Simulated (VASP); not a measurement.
**Ir: density-of-states run**

System: Ir (1 atom in the cell).
Method: Kohn-Sham DFT of a periodic cell, PBEsol, VASP PAW PBE potentials, recommended, no spin polarisation (VASP 6.6.1).

The structure derives from an entry of the Crystallography Open Database.

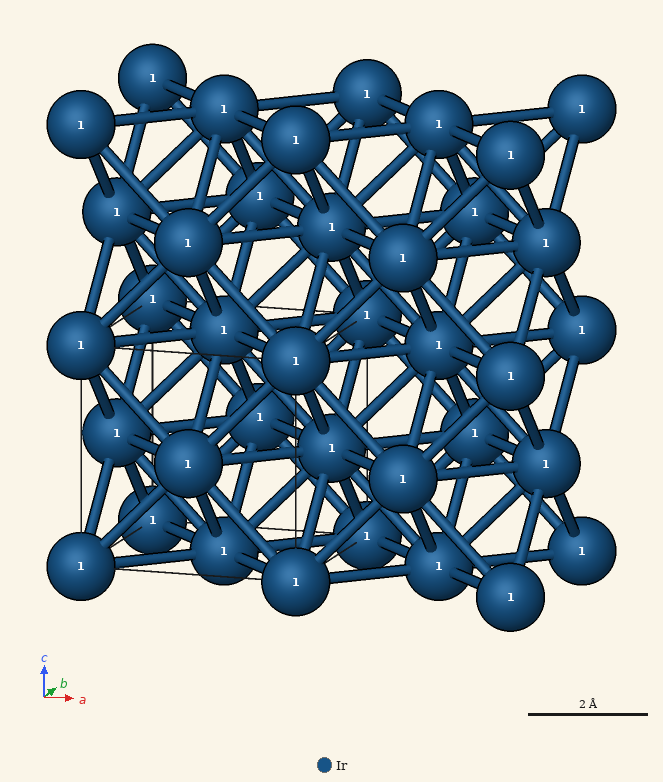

Figure 1. The input geometry (ball-and-stick view of the cell 4 times as large as that of the calculation, set on its symmetry axes, repeated 2 × 1 × 2, seen slightly off an axis; atoms are numbered from 1 in the order of the input). Near neighbours in the crystal (not all of them lie inside the picture): Ir has 12 Ir at 2.71 Å.

### INCAR
```
ENCUT = 520.000000
SIGMA = 0.050000
EDIFF = 1.00e-07
ALGO = Fast
GGA = PS
PREC = Accurate
ISIF = 2
ISMEAR = -5
LMAXMIX = 4
LORBIT = 10
NELM = 60
LASPH = .TRUE.
LCHARG = .FALSE.
LWAVE = .FALSE.
LREAL = .FALSE.
```

### KPOINTS
```
KPOINTS created by Atomic Simulation Environment
0
Gamma
12 12 12
0 0 0
```

### POSCAR
```
Ir
 1.0000000000000000
     0.0000000000000000    1.9156000000000000    1.9156000000000000
     1.9156000000000000    0.0000000000000000    1.9156000000000000
     1.9156000000000000    1.9156000000000000    0.0000000000000000
 Ir 
   1
Cartesian
  0.0000000000000000  0.0000000000000000  0.0000000000000000
```

Run on 1 thread of Intel Xeon (Emerald Rapids), 450 GiB of memory available, shared host.

Run as:
```bash
python run.py
```

### OSZICAR
```
N       E                     dE             d eps       ncg     rms          rms(c)
DAV:   1     0.433393759440E+02    0.43339E+02   -0.45369E+03  1160   0.103E+03
DAV:   2    -0.982871552824E+01   -0.53168E+02   -0.51830E+02  1152   0.209E+02
DAV:   3    -0.104520811361E+02   -0.62337E+00   -0.62204E+00  1696   0.308E+01
DAV:   4    -0.104548908350E+02   -0.28097E-02   -0.28062E-02  1408   0.151E+00
DAV:   5    -0.104549036985E+02   -0.12864E-04   -0.12782E-04  1744   0.695E-02    0.160E+01
RMM:   6    -0.992010008291E+01    0.53480E+00   -0.59654E-01  1159   0.119E+01    0.613E+00
RMM:   7    -0.982461143844E+01    0.95489E-01   -0.32051E-01  1196   0.597E+00    0.151E+00
RMM:   8    -0.982442934931E+01    0.18209E-03   -0.39273E-02  1309   0.315E+00    0.116E+00
RMM:   9    -0.982295526488E+01    0.14741E-02   -0.85536E-03  1333   0.852E-01    0.497E-01
RMM:  10    -0.982120484056E+01    0.17504E-02   -0.66496E-03  1211   0.150E+00    0.110E-01
RMM:  11    -0.982126688935E+01   -0.62049E-04   -0.44111E-04  1342   0.288E-01    0.990E-02
RMM:  12    -0.982127425186E+01   -0.73625E-05   -0.93815E-05  1357   0.829E-02    0.127E-01
RMM:  13    -0.982126074526E+01    0.13507E-04   -0.18423E-05  1294   0.523E-02    0.229E-02
RMM:  14    -0.982125826844E+01    0.24768E-05   -0.66509E-06  1365   0.292E-02    0.174E-02
RMM:  15    -0.982125905540E+01   -0.78696E-06   -0.13942E-06  1310   0.186E-02    0.135E-02
RMM:  16    -0.982126056956E+01   -0.15142E-05   -0.74553E-07  1253   0.127E-02    0.299E-03
RMM:  17    -0.982126116187E+01   -0.59231E-06   -0.30450E-07   873   0.528E-03    0.209E-03
RMM:  18    -0.982126151509E+01   -0.35322E-06   -0.57834E-08   705   0.227E-03    0.287E-04
RMM:  19    -0.982126167439E+01   -0.15930E-06   -0.12523E-08   606   0.137E-03    0.208E-04
RMM:  20    -0.982126166595E+01    0.84419E-08   -0.38595E-09   481   0.936E-04
   1 F= -.98212617E+01 E0= -.98212617E+01  d E =0.000000E+00
```

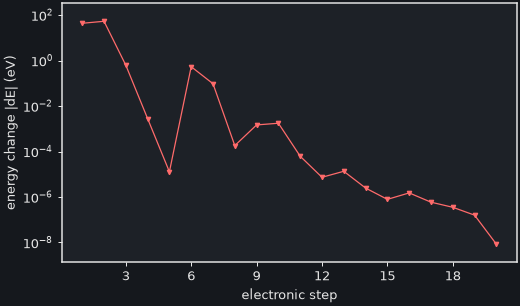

Figure 2. Convergence of the self-consistent field: energy change |dE| against the electronic step. It takes 20 electronic steps. The density is held fixed in the first few steps, and dE rises again when its update begins.

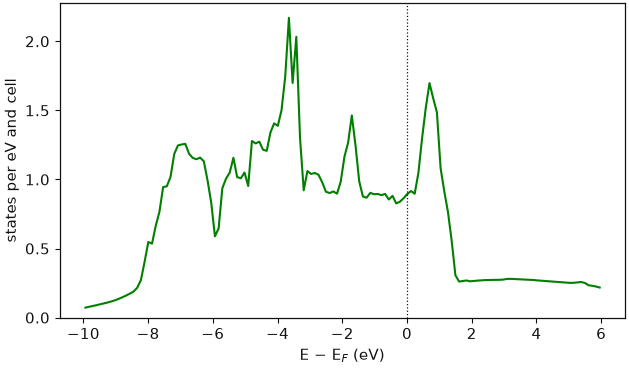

Figure 3. Density of states from the levels on the mesh of the run, whose fine structure reflects that mesh, with energies from the Fermi level of the run. At the top of the window the curve may fall because the computed bands end.

### Summary

| quantity | value |
| --- | --- |
| outcome | converged |
| space group (tolerance 0.01 Å) | Fm-3m (225) |
| electrons treated | 9 |
| free energy | −9.8213 eV |
| Fermi energy of the self-consistent step | 10.332 eV |
| gap on the k-point mesh | none (metallic) |
| pressure | 0.54 GPa |
| largest force (length of the vector) | under 0.001 eV/Å |
| wall time | 19 s (CPU time 13 s; the host was busy) |
| peak memory | 0.12 GiB |

### Notes

Settings chosen away from the usual ones: ALGO set to Fast. Spin–orbit coupling is left out, which matters for Ir.
